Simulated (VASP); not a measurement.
# Which magnetic order does NiTe2 (Melonite) take?, part 3 of 4

Aim: compare collinear orders of NiTe2 (Melonite). The start is a cell from a database of measured crystal structures.

VASP 6.6.1, plane waves and PAW; the level of theory is named at each step.

Still holding for the runs below: The k-mesh is coarse for a metal. A U on the itinerant d states of such a compound is hard to justify; it moves the bands at the Fermi level.

So far, largest spin moment in the PAW sphere (μB): step 2 (magnetic order, 3 atoms, start order ferro) 0.587; step 3 (magnetic order, 6 atoms, start order antiferro q=(0,1/2,1/2)) 0.443.

The database entry behind the starting cell differs from later determinations by our own check (c about 0.7 % long), so it need not match the best structure at ambient conditions.

**5. Magnetic order, 6 atoms, start order antiferro q=(0,1/2,0)**

Level of this step: PBEsol, DFT+U (Ni d 6 eV), spin-polarised, from moments of both signs; plane waves and PAW (Ni, Te) (VASP).

INCAR

```
SYSTEM = NiTe2
PREC = Accurate
ENCUT = 350
EDIFF = 1E-06
NELM = 150
ISMEAR = -1
SIGMA = 0.1
LREAL = .FALSE.
ALGO = Normal
GGA = PS
NBANDS = 31
ISPIN = 2
MAGMOM = 2 -2 0 0 0 0
LDAU = .TRUE.
LDAUTYPE = 2
LDAUL = 2 -1
LDAUU = 6 0
LDAUJ = 0 0
LDAUPRINT = 1
LASPH = .TRUE.
LMAXMIX = 4
LORBIT = 11
LWAVE = .FALSE.
LCHARG = .FALSE.
KPAR = 4
AMIX = 0.2
BMIX = 1E-04
AMIX_MAG = 0.8
BMIX_MAG = 1E-04
```

POSCAR

```
NiTe2
1.0
    3.8610000000      0.0000000000      0.0000000000
   -3.8610000000      6.6874481680      0.0000000000
    0.0000000000      0.0000000000      5.2970000000
Ni Te
2 4
Direct
    0.0000000000      0.0000000000      0.0000000000
    0.0000000000      0.5000000000      0.0000000000
    0.3333333333      0.3333333334      0.2500000000
    0.3333333333      0.8333333333      0.2500000000
    0.6666666667      0.1666666666      0.7500000000
    0.6666666667      0.6666666666      0.7500000000
```

KPOINTS

```
Automatic mesh
0
Gamma
8 4 6
0 0 0
```

PAW data sets: Ni and Te (PBE family, release 64).

The run is started by

```sh
$ mpirun -np 4 vasp_std
```

Output:

```text
[... set-up lines as in an earlier step ...]
 entering main loop
       N       E                     dE             d eps       ncg     rms          rms(c)
DAV:   1     0.239008596453E+03    0.23901E+03   -0.13974E+04  8192   0.977E+02
DAV:   2    -0.178172863902E+00   -0.23919E+03   -0.22951E+03  8877   0.246E+02
DAV:   3    -0.194418407584E+02   -0.19264E+02   -0.18811E+02  9630   0.851E+01
DAV:   4    -0.199542260091E+02   -0.51239E+00   -0.51139E+00 10060   0.142E+01
[...]
DAV:  19    -0.209090064800E+02   -0.30021E-05   -0.55509E-06  5892   0.383E-02    0.605E-03
DAV:  20    -0.209090086843E+02   -0.22043E-05   -0.93709E-06  9187   0.409E-02    0.410E-03
DAV:  21    -0.209090093595E+02   -0.67524E-06   -0.35780E-06  6900   0.124E-02
   1 F= -.20909009E+02 E0= -.20850219E+02  d E =-.117581E+00  mag=    -0.0000
```

Elapsed: 62 s, on 4 MPI ranks of AMD EPYC 9R45, shared host; peak memory 1.4 GiB.

OUTCAR, selected parts (step 5):

```text
  Total       -4.8626956     -4.8867583     -4.4393242      0.0000000     -0.0089165      0.0000000
  in kB      -56.9636043    -57.2454846    -52.0040593      0.0000000     -0.1044519      0.0000000
  external PRESSURE =     -55.4043827 kB  Pullay stress =       0.0000000 kB

 POSITION                                       TOTAL-FORCE (eV/Angst)
 -----------------------------------------------------------------------------------
      0.00000      0.00000      0.00000        -0.000000      0.000000     -0.000000
     -1.93050      3.34372      0.00000         0.000000     -0.000000     -0.000000
     -0.00000      2.22915      1.32425        -0.000000      0.001909     -0.387094
     -1.93050      5.57287      1.32425        -0.000000      0.001909     -0.387094
      1.93050      1.11457      3.97275         0.000000     -0.001909      0.387094
      0.00000      4.45830      3.97275         0.000000     -0.001909      0.387094
 -----------------------------------------------------------------------------------
    total drift:                               -0.000000      0.000000     -0.000000

  FREE ENERGIE OF THE ION-ELECTRON SYSTEM (eV)
  ---------------------------------------------------
  free  energy   TOTEN  =       -20.9090093595 eV

  energy  without entropy=      -20.7914278950  energy(sigma->0) =      -20.85021863

 magnetization (x)
# of ion       s       p       d       tot
------------------------------------------
    1        0.001   0.000   0.172   0.173
    2       -0.001  -0.000  -0.172  -0.173
    3        0.000  -0.000   0.000   0.000
    4       -0.000   0.000  -0.000  -0.000
    5       -0.000   0.000  -0.000  -0.000
    6        0.000  -0.000   0.000   0.000
--------------------------------------------------
tot          0.000   0.000   0.000   0.000

[... 3 further parts left out ...]
[key lines of the parts left out:]
E-fermi :   7.7441
```

The largest moment at the end is 0.17 μB, and the moments of the cell sum to 0.00 μB.

**6. Spin-orbit coupling, axis [0.0, 0.0, 1.0]**

This step: PBEsol, DFT+U (Ni d 6 eV), spin-orbit coupling, spin-polarised from a ferromagnetic start; plane waves and PAW (Ni, Te) (VASP 6.6.1).

System of this step: NiTe2 (Melonite). Symmetry: P-3m1, No. 164, trigonal system. The conventional cell has a = 3.861 Å, b = 3.861 Å, c = 5.297 Å, α = 90.00°, β = 90.00°, γ = 120.00°. Nearest to Ni lie 6 Te at 2.59 Å. Nearest to Te lie 3 Ni at 2.59 Å. Farther neighbours and most contacts between anions are not listed.

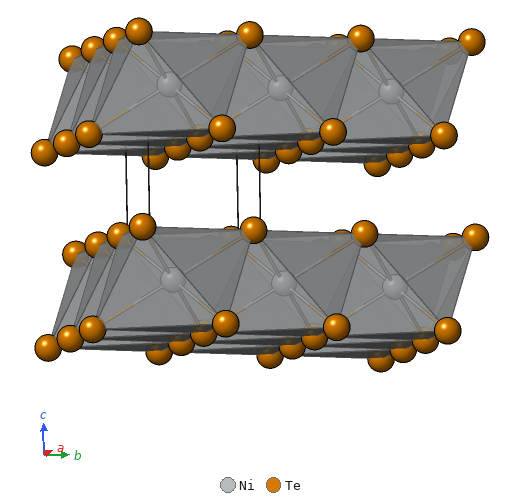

The cell of this step (nickel light grey, tellurium orange). 2×2×1 cells are drawn. Some periodic images of atoms are drawn too.

SAXIS turns the moments; symmetry is off, so that every direction uses the same k-points.

INCAR

```
SYSTEM = NiTe2
PREC = Accurate
ENCUT = 350
EDIFF = 1E-07
NELM = 150
ISMEAR = -1
SIGMA = 0.1
LREAL = .FALSE.
ALGO = Normal
GGA = PS
LNONCOLLINEAR = .TRUE.
MAGMOM = 0 0 0.587 0 0 -0.05 0 0 -0.05
NBANDS = 34
GGA_COMPAT = .FALSE.
LASPH = .TRUE.
LSORBIT = .TRUE.
LORBMOM = .TRUE.
ISYM = -1
LDAU = .TRUE.
LDAUTYPE = 2
LDAUL = 2 -1
LDAUU = 6 0
LDAUJ = 0 0
LDAUPRINT = 1
LMAXMIX = 4
LORBIT = 11
LWAVE = .FALSE.
LCHARG = .FALSE.
KPAR = 4
AMIX = 0.2
BMIX = 1E-04
AMIX_MAG = 0.8
BMIX_MAG = 1E-04
SAXIS = 0 0 1
ISIF = 0
```

POSCAR

```
NiTe2
1.0
    3.8610000000      0.0000000000      0.0000000000
   -1.9305000000      3.3437240840      0.0000000000
    0.0000000000      0.0000000000      5.2970000000
Ni Te
1 2
Direct
    0.0000000000      0.0000000000      0.0000000000
    0.3333333333      0.6666666667      0.2500000000
    0.6666666667      0.3333333333      0.7500000000
```

KPOINTS

```
Automatic mesh
0
Gamma
6 6 4
0 0 0
```

The run is started by

```sh
$ mpirun -np 4 vasp_ncl
```

Output:

```text
[banner, memory and clock lines left out]
running    4 mpi-ranks, on    1 nodes
 distrk:  each k-point on    1 cores,    4 groups
 distr:  one band on    1 cores,    1 groups

 POSCAR found type information on POSCAR NiTe
 POSCAR found :  2 types and       3 ions
 [... a notice as in an earlier step ...]

 LDA part: xc-table for (Slater+PW92), standard interpolation
 POSCAR, INCAR and KPOINTS ok, starting setup
 FFT: planning ... GRIDC
 FFT: planning ... GRID_SOFT
 FFT: planning ... GRID
 WAVECAR not read
 entering main loop
       N       E                     dE             d eps       ncg     rms          rms(c)
DAV:   1     0.118513190683E+03    0.11851E+03   -0.68783E+03  9800   0.891E+02
DAV:   2    -0.742827236322E+00   -0.11926E+03   -0.11326E+03 10676   0.229E+02
DAV:   3    -0.105567453486E+02   -0.98139E+01   -0.96049E+01 11600   0.795E+01
DAV:   4    -0.108136280643E+02   -0.25688E+00   -0.25641E+00 11752   0.130E+01
DAV:   5    -0.108213887598E+02   -0.77607E-02   -0.77600E-02 12338   0.234E+00    0.114E+01
DAV:   6    -0.107067186631E+02    0.11467E+00   -0.38114E-01 11548   0.117E+01    0.814E+00
DAV:   7    -0.107093494540E+02   -0.26308E-02   -0.30445E-01 14376   0.113E+01    0.533E+00
DAV:   8    -0.106842530059E+02    0.25096E-01   -0.35851E-01 11380   0.122E+01    0.272E+00
DAV:   9    -0.107036261236E+02   -0.19373E-01   -0.45305E-02 13146   0.277E+00    0.129E+00
DAV:  10    -0.107067906285E+02   -0.31645E-02   -0.21374E-02 13414   0.186E+00    0.483E-01
DAV:  11    -0.107080894979E+02   -0.12989E-02   -0.90827E-03 13506   0.103E+00    0.287E-01
DAV:  12    -0.107092491934E+02   -0.11597E-02   -0.42687E-03 14692   0.973E-01    0.248E-01
DAV:  13    -0.107116260533E+02   -0.23769E-02   -0.51312E-03 15372   0.127E+00    0.238E-01
DAV:  14    -0.107139207050E+02   -0.22947E-02   -0.52621E-03 15636   0.127E+00    0.253E-01
DAV:  15    -0.107136768843E+02    0.24382E-03   -0.79381E-04 11758   0.340E-01    0.270E-01
DAV:  16    -0.107137201479E+02   -0.43264E-04   -0.21029E-05 12058   0.633E-02    0.282E-01
DAV:  17    -0.107129651536E+02    0.75499E-03   -0.42460E-04 14666   0.406E-01    0.350E-01
DAV:  18    -0.107136009558E+02   -0.63580E-03   -0.26155E-04 14634   0.329E-01    0.414E-01
DAV:  19    -0.107181236966E+02   -0.45227E-02   -0.21911E-02 14000   0.313E+00    0.900E-01
DAV:  20    -0.107218478923E+02   -0.37242E-02   -0.27702E-02 15284   0.304E+00    0.125E+00
DAV:  21    -0.107231321587E+02   -0.12843E-02   -0.51360E-03 11668   0.573E-01    0.141E+00
DAV:  22    -0.107235488058E+02   -0.41665E-03   -0.60753E-04 15358   0.355E-01    0.138E+00
DAV:  23    -0.107241210219E+02   -0.57222E-03   -0.16955E-03 15370   0.740E-01    0.104E+00
DAV:  24    -0.107246715952E+02   -0.55057E-03   -0.18720E-03 14914   0.734E-01    0.644E-01
DAV:  25    -0.107250343508E+02   -0.36276E-03   -0.26898E-03 13576   0.825E-01    0.243E-01
DAV:  26    -0.107251751159E+02   -0.14077E-03   -0.19876E-03 12672   0.487E-01    0.120E-01
DAV:  27    -0.107252178285E+02   -0.42713E-04   -0.10799E-03  9856   0.292E-01    0.140E-01
DAV:  28    -0.107252358479E+02   -0.18019E-04   -0.61884E-04  9848   0.222E-01    0.138E-01
DAV:  29    -0.107252785025E+02   -0.42655E-04   -0.46880E-04  9802   0.198E-01    0.128E-01
DAV:  30    -0.107253187688E+02   -0.40266E-04   -0.49084E-04  9846   0.209E-01    0.974E-02
[...]
DAV:  44    -0.107256147830E+02    0.16888E-06   -0.37307E-05  9844   0.583E-02    0.178E-02
DAV:  45    -0.107256330059E+02   -0.18223E-04   -0.54598E-05 11316   0.715E-02    0.157E-02
DAV:  46    -0.107256458804E+02   -0.12874E-04   -0.44745E-05 11570   0.635E-02    0.122E-02
DAV:  47    -0.107256649807E+02   -0.19100E-04   -0.64289E-05 13290   0.778E-02    0.629E-03
DAV:  48    -0.107256839451E+02   -0.18964E-04   -0.91388E-05 12280   0.912E-02    0.828E-03
DAV:  49    -0.107256907425E+02   -0.67974E-05   -0.48507E-05 13642   0.664E-02    0.965E-03
DAV:  50    -0.107256988617E+02   -0.81192E-05   -0.55299E-05 10886   0.715E-02    0.120E-02
DAV:  51    -0.107257040978E+02   -0.52360E-05   -0.62702E-05 11214   0.767E-02    0.127E-02
DAV:  52    -0.107257111530E+02   -0.70553E-05   -0.20902E-05 11748   0.428E-02    0.146E-02
DAV:  53    -0.107257127571E+02   -0.16041E-05   -0.25789E-06 10666   0.150E-02    0.150E-02
DAV:  54    -0.107257125897E+02    0.16742E-06   -0.53173E-08  7184   0.236E-03    0.149E-02
DAV:  55    -0.107257126803E+02   -0.90586E-07   -0.91332E-09  5078   0.964E-04
   1 F= -.10725713E+02 E0= -.10704331E+02  d E =-.427624E-01  mag=    -0.0020    -0.0000     0.4280
```

The job ended after 3 min (4 MPI ranks; peak memory 1.6 GiB; 12 min of CPU time).

Parts of OUTCAR (step 6):

```text
   k-points           NKPTS =    144   k-points in BZ     NKDIM =    144   number of bands    NBANDS=     34

   NELECT =      22.0000    total number of electrons

atom =   1  type =  1  l = 2

 onsite density matrix

spin component  1

  0.9244  0.0000 -0.0000  0.0246  0.0000     -0.0000  0.0002 -0.0000 -0.0000 -0.0015
  0.0000  0.9093  0.0000 -0.0000  0.0246     -0.0002  0.0000 -0.0000 -0.0017 -0.0000
 -0.0000  0.0000  0.9406  0.0000 -0.0000      0.0000  0.0000 -0.0000 -0.0000 -0.0000
  0.0246 -0.0000  0.0000  0.9093  0.0000      0.0000  0.0017  0.0000 -0.0000  0.0002
  0.0000  0.0246 -0.0000  0.0000  0.9244      0.0015  0.0000  0.0000 -0.0002  0.0000

spin component  2

 -0.0002  0.0041 -0.0019  0.0003  0.0031     -0.0031 -0.0001 -0.0000 -0.0041  0.0000
 -0.0041 -0.0004 -0.0000 -0.0069  0.0003      0.0001 -0.0069 -0.0046 -0.0001 -0.0041
 -0.0009 -0.0000 -0.0000 -0.0002  0.0000     -0.0000  0.0002  0.0000  0.0000  0.0009
  0.0003 -0.0069  0.0046 -0.0004 -0.0041      0.0041  0.0001  0.0000  0.0069 -0.0001
  0.0031  0.0003  0.0000  0.0041 -0.0002     -0.0000  0.0041  0.0019  0.0001  0.0031

spin component  3

 -0.0002 -0.0041 -0.0009  0.0003  0.0031      0.0031 -0.0001  0.0000 -0.0041  0.0000
  0.0041 -0.0004 -0.0000 -0.0069  0.0003      0.0001  0.0069 -0.0002 -0.0001 -0.0041
 -0.0019 -0.0000 -0.0000  0.0046  0.0000      0.0000  0.0046 -0.0000 -0.0000 -0.0019
  0.0003 -0.0069 -0.0002 -0.0004  0.0041      0.0041  0.0001 -0.0000 -0.0069 -0.0001
  0.0031  0.0003  0.0000 -0.0041 -0.0002     -0.0000  0.0041 -0.0009  0.0001 -0.0031

spin component  4

  0.8285 -0.0001  0.0000  0.1583  0.0000     -0.0000 -0.0358 -0.0000 -0.0000  0.0210
 -0.0001  0.7133 -0.0000  0.0001  0.1583      0.0358 -0.0000 -0.0000 -0.0586 -0.0000
  0.0000 -0.0000  0.9375 -0.0000  0.0000      0.0000  0.0000 -0.0000 -0.0000 -0.0000
  0.1583  0.0001 -0.0000  0.7133 -0.0001      0.0000  0.0586  0.0000 -0.0000 -0.0358
  0.0000  0.1583  0.0000 -0.0001  0.8285     -0.0210  0.0000  0.0000  0.0358  0.0000

 occupancies and eigenvectors

  o =  0.5216  v =  0.0164 -0.0003  0.0000  0.0280 -0.0018  0.0218  0.5829  0.0000 -0.0320 -0.3970      0.0000  0.0281 -0.0000  0.0027  0.0164 -0.3971  0.0312  0.0001  0.5830 -0.0212
  o =  0.6821  v = -0.0010 -0.0000 -0.0266  0.0014  0.0000 -0.4173 -0.0089 -0.0000  0.5702  0.0065      0.0000  0.0014 -0.0004  0.0000 -0.0010 -0.0071  0.5705 -0.0000  0.0096 -0.4175
  o =  0.8906  v = -0.4037  0.0207  0.0000  0.5809 -0.0154  0.0013 -0.0000 -0.0093 -0.0012  0.0001      0.0000 -0.5800  0.0000  0.0014  0.4030  0.0000  0.0012 -0.0002 -0.0000 -0.0013
  o =  0.8915  v =  0.4401  0.0190  0.0001 -0.5527 -0.0140 -0.0007  0.0008  0.0000  0.0014 -0.0196      0.0000 -0.5529  0.0000  0.0014  0.4403 -0.0197  0.0014 -0.0002  0.0008 -0.0013
  o =  0.9372  v = -0.1205  0.0001 -0.0028 -0.0916  0.0001  0.0008  0.0000 -0.9768  0.0006  0.0000      0.0000  0.0915  0.0001 -0.0000  0.1205 -0.0001  0.0012  0.0005 -0.0001  0.0018
  o =  0.9381  v =  0.0014  0.0000 -0.5259  0.0011  0.0000  0.4908 -0.0118  0.0033  0.3469 -0.0165      0.0000  0.0003 -0.0178  0.0000  0.0004  0.0167  0.3468  0.0003  0.0118  0.4907
  o =  0.9397  v =  0.0443  0.0014 -0.0003  0.0150  0.0029  0.0190  0.3956 -0.0001  0.0130  0.5837      0.0000  0.0149  0.0001  0.0004  0.0441  0.5838 -0.0132 -0.0013  0.3956 -0.0196
  o =  0.9418  v = -0.0003  0.0005 -0.8063 -0.0005  0.0007 -0.2759  0.0736  0.0008 -0.2207  0.0919      0.0000 -0.0017 -0.2689 -0.0001 -0.0021 -0.0923 -0.2208  0.0003 -0.0737 -0.2761
  o =  0.9431  v =  0.5684 -0.0093  0.0013  0.3933 -0.0127 -0.0010 -0.0000 -0.2138 -0.0002  0.0000      0.0000 -0.3926 -0.0001  0.0006 -0.5676 -0.0001  0.0007  0.0024 -0.0001  0.0016
  o =  0.9432  v =  0.5509  0.0095 -0.0011  0.4394  0.0129 -0.0017 -0.0497  0.0001 -0.0017 -0.0192      0.0000  0.4397 -0.0000 -0.0008  0.5515 -0.0193 -0.0006 -0.0023 -0.0498 -0.0012

 E-fermi :   7.7642

 k-point     1 :       0.0000    0.0000    0.0000
  band No.  band energies     occupation
    ...
     13       4.5931      1.00000
     14       5.0048      1.00000
     15       5.0220      1.00000
     16       5.6410      1.00000
     17       7.7528      0.52839
     18       7.8118      0.38325
     19       8.0529      0.05278
     20       8.5313      0.00047
     21       8.5434      0.00041
     22       8.6097      0.00021
    ...

 k-point     2 :       0.1667    0.0000    0.0000
  band No.  band energies     occupation
    ...
     16       5.4891      1.00000
     17       5.9580      1.00000
     18       6.2026      1.00000
     19       6.8266      0.99992
     20       7.0806      0.99893
     21       7.7828      0.45351
     22       8.2899      0.00519
     23       9.1755      0.00000
     24       9.5184      0.00000
     25       9.9230      0.00000
    ...

 POSITION                                       TOTAL-FORCE (eV/Angst)
 -----------------------------------------------------------------------------------
      0.00000      0.00000      0.00000         0.000209      0.000332      0.000082
     -0.00000      2.22915      1.32425        -0.000184     -0.000294     -0.157120
      1.93050      1.11457      3.97275        -0.000025     -0.000038      0.157038
 -----------------------------------------------------------------------------------
    total drift:                                0.000754      0.001063     -0.000064

  FREE ENERGIE OF THE ION-ELECTRON SYSTEM (eV)
  ---------------------------------------------------
  free  energy   TOTEN  =       -10.7257126803 eV

  energy  without entropy=      -10.6829502510  energy(sigma->0) =      -10.70433147

 orbital moment (x)

 # of ion     p       d       tot
 ----------------------------------------
  1        -0.000  -0.000  -0.000
  2         0.000   0.000   0.000
  3         0.000  -0.000   0.000
 ----------------------------------------
            0.000  -0.000  -0.000

 orbital moment (y)

 # of ion     p       d       tot
 ----------------------------------------
  1         0.000  -0.000  -0.000
  2        -0.000   0.000  -0.000
  3         0.000  -0.000   0.000
 ----------------------------------------
            0.000  -0.000   0.000

 orbital moment (z)

 # of ion     p       d       tot
 ----------------------------------------
  1        -0.000   0.042   0.042
  2        -0.003  -0.000  -0.003
  3        -0.003  -0.000  -0.003
 ----------------------------------------
           -0.006   0.042   0.036

 Spin-Orbit-Coupling matrix elements
 Ion:    1  E_soc:     -0.0121096
 Ion:    2  E_soc:     -0.2396169
 Ion:    3  E_soc:     -0.2396205

 magnetization (x)
# of ion       s       p       d       tot
------------------------------------------
    1        0.000   0.000  -0.003  -0.002
    2       -0.000   0.000  -0.000   0.000
    3       -0.000   0.000   0.000   0.000
--------------------------------------------------
tot         -0.000   0.001  -0.003  -0.002

 magnetization (y)
# of ion       s       p       d       tot
------------------------------------------
    1        0.000   0.000  -0.000   0.000
    2       -0.000   0.000  -0.000   0.000
    3       -0.000  -0.000   0.000  -0.000
--------------------------------------------------
tot          0.000   0.000  -0.000   0.000

 magnetization (z)
# of ion       s       p       d       tot
------------------------------------------
    1        0.003  -0.005   0.588   0.586
    2        0.006  -0.063   0.000  -0.057
    3        0.006  -0.063   0.000  -0.057
--------------------------------------------------
tot          0.015  -0.132   0.589   0.471

[... 4 parts as in an earlier step ...]

[... 8 further parts left out ...]
```

This step gave:

- electronic cycles: 55
- electrons: 22
- free energy (TOTEN): -10.73 eV
- energy at zero smearing: -10.70 eV
- Fermi energy: 7.764 eV
- moment of the cell, from the last line of the log: -0.002003, -3.58e-5, 0.4279 μB

Orbital moment by atom:

```tsv
atom	x (μB)	y (μB)	z (μB)	size
Ni1	0.0000	0.0000	0.0420	0.0420
Te2	0.0000	0.0000	-0.0030	0.0030
Te3	0.0000	0.0000	-0.0030	0.0030
```

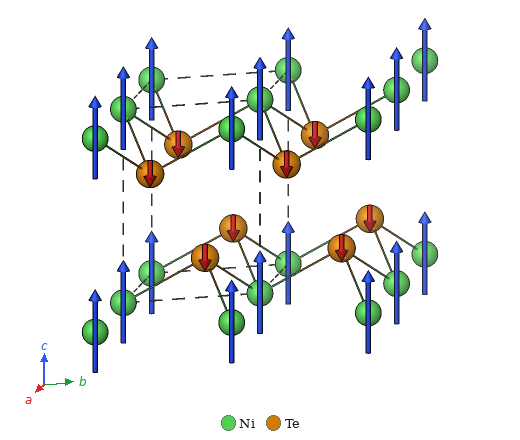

Orbital moment as arrows, the longest 0.042 μB. Each arrow also spans its atom, so small moments look longer than they are. The two directions have two colours. Bonds to atoms that aren't drawn are left out. 2×2×1 cells are drawn. Some periodic images of atoms are drawn too.

On-site spin-orbit energy by atom:

```tsv
atom	on-site spin-orbit energy (eV)
Ni1	-0.012
Te2	-0.240
Te3	-0.240
```

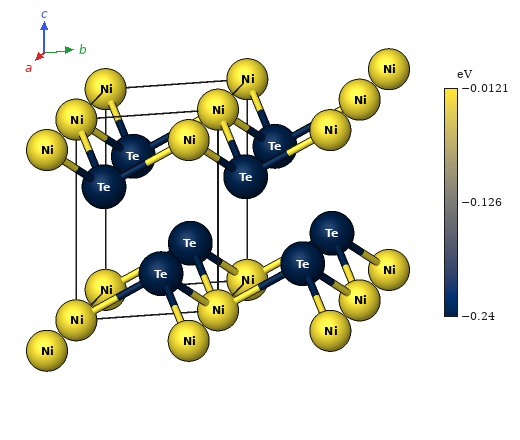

Atoms coloured by on-site spin-orbit energy. Bonds to atoms that aren't drawn are left out. 2×2×1 cells are drawn. Some periodic images of atoms are drawn too.

Force by atom:

```tsv
atom	x (eV/Å)	y (eV/Å)	z (eV/Å)	size
Ni1	0.000	0.000	0.000	0.000
Te2	0.000	0.000	-0.157	0.157
Te3	0.000	0.000	0.157	0.157
```

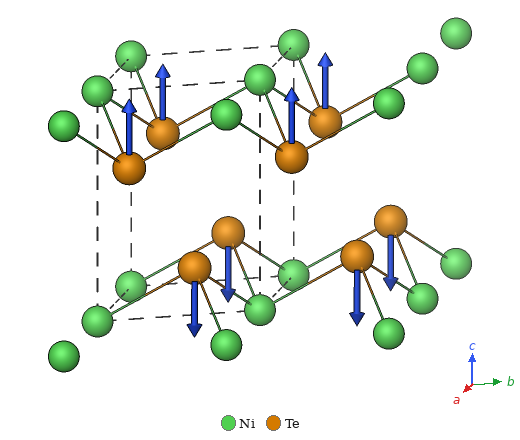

Force as arrows, the longest 0.157 eV/Å. Bonds to atoms that aren't drawn are left out. 2×2×1 cells are drawn. Some periodic images of atoms are drawn too.

Spin moments are printed in the frame of SAXIS, so no table in Cartesian axes is made from them.

Energy at zero smearing: -10.70433 eV.

[end of part 3 of 4]

[Lines on the potential files, build, host, timing and source positions are cut from VASP's logs without a mark.]

[Logs are printed without paths, hosts, clocks, repeated set-up lines and the standing remarks that a program may print on its own settings, such as how far it seeks lower states.]

[Hosts, paths, dates, database ids (printed as entryN), source tags and the programs' standing remarks are cut or masked in the printed files.]

[Runs that stopped without an error message from VASP are left out.]

[In band tables of VASP the shares of atoms and orbitals are scaled to a sum of 1 inside the atoms' spheres.]
